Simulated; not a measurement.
**H₃O (doublet): one geometry, many settings at distance O1–H3 along a hydrogen transfer = 1.057 Å**

What do other methods and options give for H₃O (doublet) at this geometry, and how long do they take?

Method: the settings change from run to run; program: unnamed code, Gaussian basis.

32 further runs of the same task are left out: 2 that didn't finish, 30 set aside as unsound or not needed.

## (1) What is computed

The geometry derives from fragments relaxed apart (PBE0/def2-TZVP) and kept rigid, so it is no stationary point. A hydrogen atom is moved between rigid fragments.

4 atoms, charge 0, spin multiplicity 2.

Atoms are counted from 1 here; the program's logs count them from 0.

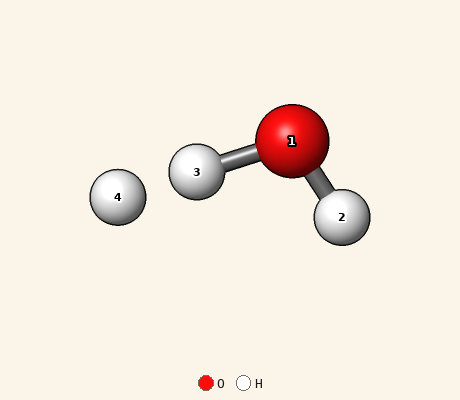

The structure; oxygen red, hydrogen white; atoms are numbered from 1 in the order of the file.

## (2) CCSD on ROHF/6-31G

Contents of in.yaml:

```yaml
crystal:
  periodic: [false, false, false]
  atoms:
    - {symbol: O, position_ang: [-0.145109, -0.049094, 0.000000]}
    - {symbol: H, position_ang: [-0.394418, 0.877481, 0.000000]}
    - {symbol: H, position_ang: [0.911891, -0.049094, 0.000000]}
    - {symbol: H, position_ang: [1.785891, -0.049094, 0.000000]}
basis:
  gaussian: {orbitals: 6-31G, point_charges: [{charge: -0.50, position_ang: [6.230, 0.436, -0.850]}]}
magnetization: {spin_polarized: false, initial_magnetization: 1}
correlation: {method: ccsd, electrons: outside_noble_gas}
output: {forces: true}
```

On the command line:

```console
dft run in.yaml --threads 1 --pin off --events-out ev --progress --plain --max-ram 2393MiB
```

The program printed:

```text
Functional definition: HF
  name "HF"
  cite "Fock, Z. Phys. 61, 126 (1930) doi:10.1007/BF01340294"
  parent pbe
  exchange = exact_x
  correlation = 0
171 factors; integrals over basis functions are off by at most 7.0e-4 eV
mean field evaluation 1: about -2078.1567 eV, gradient 2.7e1 eV
mean field evaluation 2: about -2078.1591 eV, gradient 2.7e1 eV
mean field evaluation 4: about -2079.8184 eV, gradient 1.8e0 eV
mean field evaluation 8: about -2079.8463 eV, gradient 1.3e-1 eV
mean field evaluation 16: about -2079.0072 eV, gradient 2.0e1 eV
mean field evaluation 32: about -2077.2858 eV, gradient 1.4e1 eV
mean field -2079.84653814 eV, -76.4329505060 hartree, gradient 1.9e-6 eV, S^2 0.750000; 2 other end points of the search recorded, 0 dependent functions left out
mean field evaluation 64: about -2077.6874 eV, gradient 1.7e0 eV
determinant -2079.84653814 eV, -76.4329505060 hartree, with singles and doubles -2083.92263983 eV, -76.5827444801 hartree
determinant -2077.66863408 eV, -76.3529140081 hartree, with singles and doubles -2080.97069291 eV, -76.4742624320 hartree
1 core orbitals not correlated: weight in the atoms' cores, before any rotation towards them, 1.000 or more for the frozen orbitals, at most 0.000 for the correlated occupied ones
reference -2079.84653814 eV, -76.4329505060 hartree; 5, 4 occupied and 9, 10 virtual orbitals, 171 factors
second order -3.74923084 eV of doubles, -0.12138903 eV of singles
cycle   1  -4.07583212 eV  change    2.7e-4 eV  update   4.7e-4
cycle   2  -4.07568845 eV  change    1.4e-4 eV  update   2.9e-4
cycle   3  -4.07556357 eV  change    1.2e-4 eV  update   9.3e-5
cycle   4  -4.07561636 eV  change   -5.3e-5 eV  update   4.2e-5
cycle   5  -4.07568499 eV  change   -6.9e-5 eV  update   1.3e-5
cycle   6  -4.07569192 eV  change   -6.9e-6 eV  update   4.5e-6
cycle   7  -4.07568898 eV  change    2.9e-6 eV  update   1.7e-6
the calculation of the forces begins
Total energy: -2083.92222712 eV, -76.5827293134 hartree
Atom 0 at    -0.145109    -0.049094     0.000000 Å, force    -1.218079    -1.017686     0.015844 eV/Å
Atom 1 at    -0.394418     0.877481     0.000000 Å, force    -0.432803     1.244094    -0.008758 eV/Å
Atom 2 at     0.911891    -0.049094     0.000000 Å, force    -1.179159    -0.349850    -0.009426 eV/Å
Atom 3 at     1.785891    -0.049094     0.000000 Å, force     2.847921     0.116265    -0.001814 eV/Å
Dipole moment:     0.237435     0.405176    -0.000364 e Å
```

It took 0.39 s on 1 thread of AMD EPYC 7R43, shared host.

From the report: correlation -4.0757 eV; T1 0.021; largest double amplitude 0.05.

## (3) CASSCF(1,3)/6-31G

in.yaml, as its differences from that of step 2:

```diff
@@ -8,5 +8,6 @@
 basis:
-  gaussian: {orbitals: 6-31G, point_charges: [{charge: -0.50, position_ang: [6.230, 0.436, -0.850]}]}
+  gaussian: {orbitals: 6-31G}
 magnetization: {spin_polarized: false, initial_magnetization: 1}
-correlation: {method: ccsd, electrons: outside_noble_gas}
+correlation: {active_space: {window: {electrons: 1, orbitals: 3}}}
+accuracy: high
 output: {forces: true}
```

Launched as before.

The program printed:

```text
Functional definition: HF
  name "HF"
  cite "Fock, Z. Phys. 61, 126 (1930) doi:10.1007/BF01340294"
  parent pbe
  exchange = exact_x
  correlation = 0
282 factors; integrals over basis functions are off by at most 3.7e-9 eV
mean field evaluation 1: about -2078.1423 eV, gradient 2.6e1 eV
mean field evaluation 2: about -2078.1446 eV, gradient 2.6e1 eV
mean field evaluation 4: about -2079.7616 eV, gradient 1.7e0 eV
mean field evaluation 8: about -2079.7854 eV, gradient 1.4e-1 eV
mean field evaluation 16: about -2079.7858 eV, gradient 2.0e-8 eV
mean field evaluation 32: about -2079.3902 eV, gradient 8.4e0 eV
mean field -2079.78578425 eV, -76.4307178416 hartree, gradient 2.0e-8 eV, S^2 0.750000; 4 other end points of the search recorded, 0 dependent functions left out
reference -2079.78578425 eV, -76.4307178416 hartree; 6, 5 occupied and 9, 10 virtual orbitals, 282 factors
state -2079.78578425 eV, -76.4307178416 hartree
the calculation of the forces begins
Total energy: -2079.78578425 eV, -76.4307178416 hartree
Atom 0 at    -0.145109    -0.049094     0.000000 Å, force     0.171766     0.373406     0.000000 eV/Å
Atom 1 at    -0.394418     0.877481     0.000000 Å, force    -0.221488    -0.097159    -0.000000 eV/Å
Atom 2 at     0.911891    -0.049094     0.000000 Å, force    -2.935051    -0.347810    -0.000000 eV/Å
Atom 3 at     1.785891    -0.049094     0.000000 Å, force     2.984773     0.071562     0.000000 eV/Å
Dipole moment:     0.251621     0.429325    -0.000000 e Å
```

Run time: 0.3 s. Hardware: 1 thread of AMD EPYC 7R43, shared host.

From the report: 3 determinants; active occupations 1.00, 0.00, 0.00. With so small a space the active step adds no correlation: the energy is the mean field's.

## (4) MRCISD+Q(9,5)/6-31G

in.yaml, as its differences from that of step 3:

```diff
@@ -10,4 +10,3 @@
 magnetization: {spin_polarized: false, initial_magnetization: 1}
-correlation: {active_space: {window: {electrons: 1, orbitals: 3}}}
+correlation: {method: fic_mrcisd_q, electrons: outside_noble_gas, active_space: {window: {electrons: 9, orbitals: 5}, states: [{multiplicity: 2, weights: [1, 1, 0.5]}]}}
 accuracy: high
-output: {forces: true}
```

Same command.

The program printed:

```text
Functional definition: HF
  name "HF"
  cite "Fock, Z. Phys. 61, 126 (1930) doi:10.1007/BF01340294"
  parent pbe
  exchange = exact_x
  correlation = 0
282 factors; integrals over basis functions are off by at most 3.7e-9 eV
mean field evaluation 1: about -2078.1423 eV, gradient 2.6e1 eV
mean field evaluation 2: about -2078.1446 eV, gradient 2.6e1 eV
mean field evaluation 4: about -2079.7616 eV, gradient 1.7e0 eV
mean field evaluation 8: about -2079.7854 eV, gradient 1.4e-1 eV
mean field evaluation 16: about -2079.7858 eV, gradient 2.0e-8 eV
mean field evaluation 32: about -2079.3902 eV, gradient 8.4e0 eV
mean field -2079.78578425 eV, -76.4307178416 hartree, gradient 2.0e-8 eV, S^2 0.750000; 4 other end points of the search recorded, 0 dependent functions left out
reference -2079.78578425 eV, -76.4307178416 hartree; 6, 5 occupied and 9, 10 virtual orbitals, 282 factors
state -2079.33586562 eV, -76.4141836370 hartree
state -2077.67191265 eV, -76.3530344932 hartree
state -2074.41641635 eV, -76.2333972108 hartree
contracted CI cycle   1: correlation 0.00000000 eV, 0.0000000000 hartree, residual 1.87e1 eV
contracted CI cycle   2: correlation -3.74141099 eV, -0.1374943179 hartree, residual 4.67e0 eV
contracted CI cycle   3: correlation -4.07123693 eV, -0.1496151977 hartree, residual 1.18e0 eV
contracted CI cycle   4: correlation -4.09248224 eV, -0.1503959484 hartree, residual 2.49e-1 eV
contracted CI cycle   5: correlation -4.09351650 eV, -0.1504339567 hartree, residual 6.17e-2 eV
contracted CI cycle   6: correlation -4.09357687 eV, -0.1504361753 hartree, residual 1.25e-2 eV
contracted CI cycle   7: correlation -4.09357947 eV, -0.1504362709 hartree, residual 2.59e-3 eV
contracted CI cycle   8: correlation -4.09357958 eV, -0.1504362750 hartree, residual 6.01e-4 eV
contracted CI cycle   9: correlation -4.09357959 eV, -0.1504362752 hartree, residual 1.40e-4 eV
contracted CI cycle  10: correlation -4.09357959 eV, -0.1504362752 hartree, residual 3.61e-5 eV
contracted CI cycle  11: correlation -4.09357959 eV, -0.1504362752 hartree, residual 8.50e-6 eV
contracted CI cycle  12: correlation -4.09357959 eV, -0.1504362752 hartree, residual 2.21e-6 eV
contracted CI cycle  13: correlation -4.09357959 eV, -0.1504362752 hartree, residual 5.05e-7 eV
state -2079.33586562 eV, -76.4141836370 hartree; corrected -2083.68691862 eV, -76.5740818856 hartree
contracted CI cycle   1: correlation 0.00000000 eV, 0.0000000000 hartree, residual 1.72e1 eV
contracted CI cycle   2: correlation -3.13382517 eV, -0.1151659508 hartree, residual 3.18e0 eV
contracted CI cycle   3: correlation -3.30466342 eV, -0.1214441408 hartree, residual 9.60e-1 eV
contracted CI cycle   4: correlation -3.31966521 eV, -0.1219954463 hartree, residual 2.22e-1 eV
contracted CI cycle   5: correlation -3.32055299 eV, -0.1220280716 hartree, residual 5.86e-2 eV
contracted CI cycle   6: correlation -3.32061823 eV, -0.1220304693 hartree, residual 1.91e-2 eV
contracted CI cycle   7: correlation -3.32062615 eV, -0.1220307602 hartree, residual 6.04e-3 eV
contracted CI cycle   8: correlation -3.32062679 eV, -0.1220307837 hartree, residual 1.79e-3 eV
contracted CI cycle   9: correlation -3.32062684 eV, -0.1220307855 hartree, residual 4.12e-4 eV
contracted CI cycle  10: correlation -3.32062684 eV, -0.1220307856 hartree, residual 1.06e-4 eV
contracted CI cycle  11: correlation -3.32062684 eV, -0.1220307856 hartree, residual 2.96e-5 eV
contracted CI cycle  12: correlation -3.32062684 eV, -0.1220307856 hartree, residual 7.69e-6 eV
contracted CI cycle  13: correlation -3.32062684 eV, -0.1220307856 hartree, residual 1.70e-6 eV
state -2077.67191265 eV, -76.3530344932 hartree; corrected -2081.14414514 eV, -76.4806366837 hartree
contracted CI cycle   1: correlation 0.00000000 eV, 0.0000000000 hartree, residual 1.77e1 eV
contracted CI cycle   2: correlation -3.33200072 eV, -0.1224487678 hartree, residual 4.07e0 eV
contracted CI cycle   3: correlation -3.59927177 eV, -0.1322707979 hartree, residual 1.21e0 eV
contracted CI cycle   4: correlation -3.62395906 eV, -0.1331780391 hartree, residual 3.03e-1 eV
contracted CI cycle   5: correlation -3.62573759 eV, -0.1332433988 hartree, residual 9.67e-2 eV
contracted CI cycle   6: correlation -3.62594156 eV, -0.1332508946 hartree, residual 3.04e-2 eV
contracted CI cycle   7: correlation -3.62596281 eV, -0.1332516755 hartree, residual 1.04e-2 eV
contracted CI cycle   8: correlation -3.62596479 eV, -0.1332517483 hartree, residual 2.66e-3 eV
contracted CI cycle   9: correlation -3.62596491 eV, -0.1332517527 hartree, residual 6.13e-4 eV
contracted CI cycle  10: correlation -3.62596492 eV, -0.1332517529 hartree, residual 1.50e-4 eV
contracted CI cycle  11: correlation -3.62596492 eV, -0.1332517529 hartree, residual 3.77e-5 eV
contracted CI cycle  12: correlation -3.62596492 eV, -0.1332517529 hartree, residual 1.21e-5 eV
contracted CI cycle  13: correlation -3.62596492 eV, -0.1332517529 hartree, residual 3.86e-6 eV
contracted CI cycle  14: correlation -3.62596492 eV, -0.1332517529 hartree, residual 1.09e-6 eV
state -2074.41641635 eV, -76.2333972108 hartree; corrected -2078.24671784 eV, -76.3741581945 hartree
Total energy: -2081.58176907 eV, -76.4967190666 hartree
```

Wall time 0.54 s (1 thread of AMD EPYC 7R43, shared host).

From the report: 4 determinants; active occupations (of the averaged states) 2.00, 2.00, 1.80, 1.60, 1.60.

## (5) The runs in one table

Where basis and cores are those of an earlier FCI/6-31G run (-2083.9362 eV), and the state is the same kind, the miss against it is given.

```
                                       level         correlated  functions  energy (eV)  from FCI (meV)    time
  CCSD on ROHF/6-31G (beside a point charge)  outside noble gas         15   -2083.9222                  0.39 s
                           CASSCF(1,3)/6-31G                            15   -2079.7858          4150.5   0.3 s
MRCISD+Q(9,5)/6-31G (mean of several states)  outside noble gas         15   -2081.5818                  0.54 s
```

## (6) Summary of results

| quantity | value |
| --- | --- |
| runs | 3 |
| quickest | CASSCF(1,3)/6-31G, 0.3 s |
| slowest | MRCISD+Q(9,5)/6-31G (mean of several states), 0.54 s |

**Reading.** Total energies in different bases, with other cores or another treatment of relativity can't be set against each other. The times lie within a factor of two. Hartree-Fock, CASSCF and CASCI lack dynamic correlation by design.
